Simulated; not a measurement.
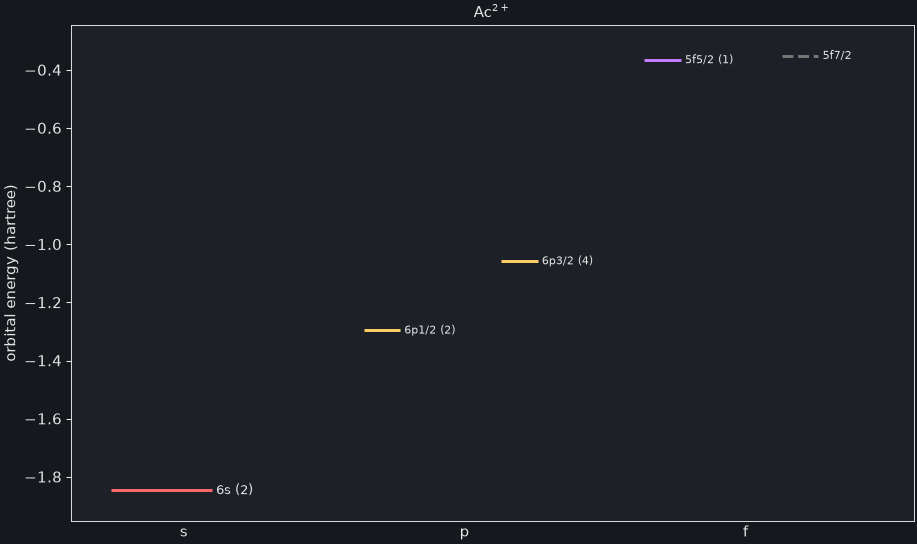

*The outer levels are drawn by angular momentum (occupations in brackets, the lower j at the left of each column, empty levels dashed).*

The highest occupied level is 5f5/2 at −0.366 hartree. From the top down the occupied levels run 5f5/2 (−0.366 hartree), 6p3/2 (−1.06 hartree), 6p1/2 (−1.30 hartree), 6s (−1.85 hartree). The lowest empty level drawn is 5f7/2 at −0.351 hartree. Spin-orbit splittings: 5f 0.0148 hartree, 6p 0.238 hartree.

Atomic calculation for Ac²⁺

System: the Ac²⁺ ion in the configuration [Rn] 5f1 (5f5/2: 1).
Method: Dirac Kohn-Sham, PBE, spin-unpolarised, spherical densities, finite nucleus (the in-house radial solver).

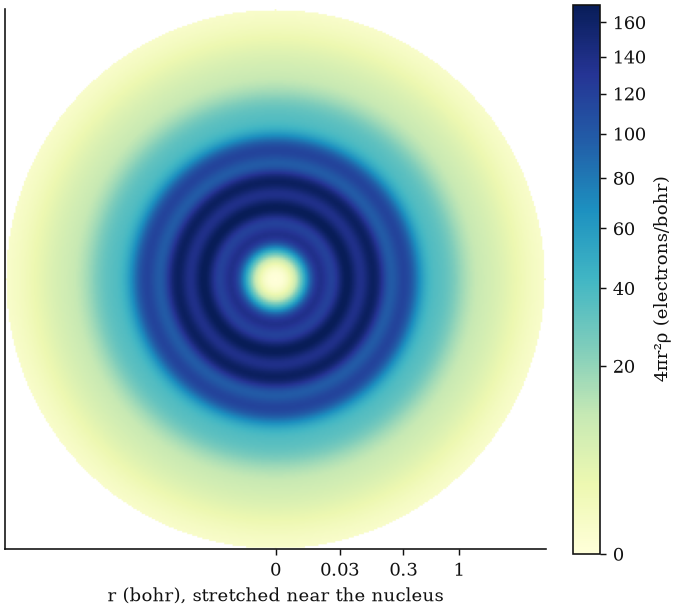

*The radial density 4πr²ρ as a disc about the nucleus, with the radius drawn as r to the power 0.3.*

There are 4 maxima, at r = 0.00941, 0.0441, 0.123 and 0.308 bohr, parted by minima at 0.0190, 0.0778 and 0.220 bohr, inside which lie 2.1, 10.9 and 30.2 electrons. The configuration has 6 principal shells, so not every shell has a maximum of its own.

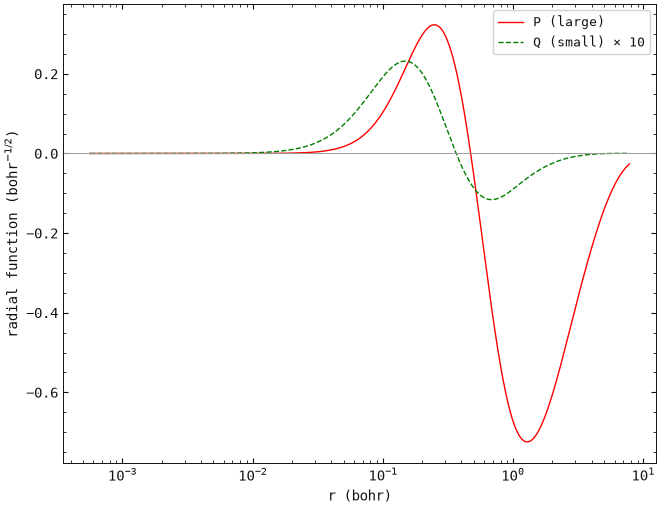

*The large and small radial components of the 5f5/2 spinor.*

The spinor has κ = 3: the large component has l = 3 and 1 radial node (r = 0.472 bohr), the small one has l = 2. The small component carries 0.017 % of the norm; ⟨r⟩ = 1.98 bohr and the eigenvalue is −9.96 eV.

Input and output of the run follow.

## Input
```
Z 89
configuration [Rn] 5f1 5f0
relativity Dirac
functional pbe,pbe
spin unpolarised
j_filling energy
nucleus finite rms 5.6697 fm
c 137.035999084
```

Energies in input and log are in hartree, lengths in bohr (the nuclear radius in fm).

## The program's output
```
1s1/2   1   2.0000       -3923.58132438
2s1/2   1   2.0000        -723.88343388
2p1/2   1   2.0000        -697.83621092
2p3/2   1   4.0000        -578.41881089
3s1/2   1   2.0000        -180.71365241
3p1/2   1   2.0000        -168.75660631
3p3/2   1   4.0000        -141.48996506
3d3/2   1   4.0000        -122.11118984
3d5/2   1   6.0000        -116.48462855
4s1/2   1   2.0000         -45.12727322
4p1/2   1   2.0000         -39.77212094
4p3/2   1   4.0000         -32.78830977
4d3/2   1   4.0000         -24.13500649
4d5/2   1   6.0000         -22.83996440
4f5/2   1   6.0000         -11.50096712
4f7/2   1   8.0000         -11.17482895
5s1/2   1   2.0000          -9.91760064
5p1/2   1   2.0000          -7.89989405
5p3/2   1   4.0000          -6.33611731
5d3/2   1   4.0000          -3.38950738
5d5/2   1   6.0000          -3.16412247
5f5/2   1   1.0000          -0.36590339
5f7/2   1   0.0000          -0.35108705
6s1/2   1   2.0000          -1.84580624
6p1/2   1   2.0000          -1.29633064
6p3/2   1   4.0000          -1.05808363
Etot -25772.757257737456
Ekin 31000.785859543885
Encl -65981.33559612016
Eh 9658.040796269073
Exc -450.24831743025715
err 7.348578683088425e-09
it 15
```

## Orbitals

```csv
orbital,occupation,energy (eV),⟨r⟩ (bohr),outer maximum (bohr)
1s,2,−106766.1,0.01434,0.00862
2s,2,−19697.9,0.05946,0.0510
2p1/2,2,−18989.1,0.04833,0.0367
2p3/2,4,−15739.6,0.05815,0.0453
3s,2,−4917.5,0.1547,0.144
3p1/2,2,−4592.1,0.1455,0.133
3p3/2,4,−3850.1,0.1632,0.150
3d3/2,4,−3322.8,0.1410,0.116
3d5/2,6,−3169.7,0.1463,0.121
4s,2,−1228.0,0.3376,0.321
4p1/2,2,−1082.3,0.3365,0.317
4p3/2,4,−892.215,0.3724,0.351
4d3/2,4,−656.747,0.3710,0.339
4d5/2,6,−621.507,0.3819,0.349
4f5/2,6,−312.957,0.3761,0.300
4f7/2,8,−304.083,0.3817,0.304
5s,2,−269.872,0.7154,0.675
5p1/2,2,−214.967,0.7484,0.698
5p3/2,4,−172.415,0.8288,0.770
5d3/2,4,−92.233,0.9476,0.845
5d5/2,6,−86.100,0.9777,0.869
6s,2,−50.227,1.618,1.47
6p1/2,2,−35.275,1.826,1.63
6p3/2,4,−28.792,2.059,1.83
5f5/2,1,−9.957,1.976,1.28
5f7/2,0,−9.554,2.050,1.31
```

## Slater integrals of the outer shells (hartree)

```csv
integral,value
"F0(5f5/2,5f5/2)",0.4697
"F2(5f5/2,5f5/2)",0.2190
"F4(5f5/2,5f5/2)",0.1380
"F6(5f5/2,5f5/2)",0.0996
"F0(5f5/2,6p3/2)",0.4462
"F2(5f5/2,6p3/2)",0.2123
"G2(5f5/2,6p3/2)",0.1700
"G4(5f5/2,6p3/2)",0.1194
"F0(5f5/2,6p1/2)",0.4778
"F2(5f5/2,6p1/2)",0.2329
"G2(5f5/2,6p1/2)",0.1953
"G4(5f5/2,6p1/2)",0.1357
"F0(5f5/2,6s1/2)",0.5076
"G3(5f5/2,6s1/2)",0.1730
"F0(5f5/2,5f7/2)",0.4613
"F2(5f5/2,5f7/2)",0.2145
"F4(5f5/2,5f7/2)",0.1350
"F6(5f5/2,5f7/2)",0.0973
"G0(5f5/2,5f7/2)",0.4605
"G2(5f5/2,5f7/2)",0.2143
```

## Summary

| quantity | value |
| --- | --- |
| outcome | converged |
| total energy | −25772.7573 hartree |
| kinetic energy | 31000.7859 hartree |
| electron–nucleus energy | −65981.3356 hartree |
| Hartree energy | 9658.0408 hartree |
| exchange–correlation energy | −450.248317 hartree |
| radius at density 0.001 e/bohr³ | 3.96 bohr |
| SCF iterations | 15 |
| hardware | 1 CPU thread, shared host |

Cost: the run behind this took 0.22 s of wall time on one thread (processor not recorded).
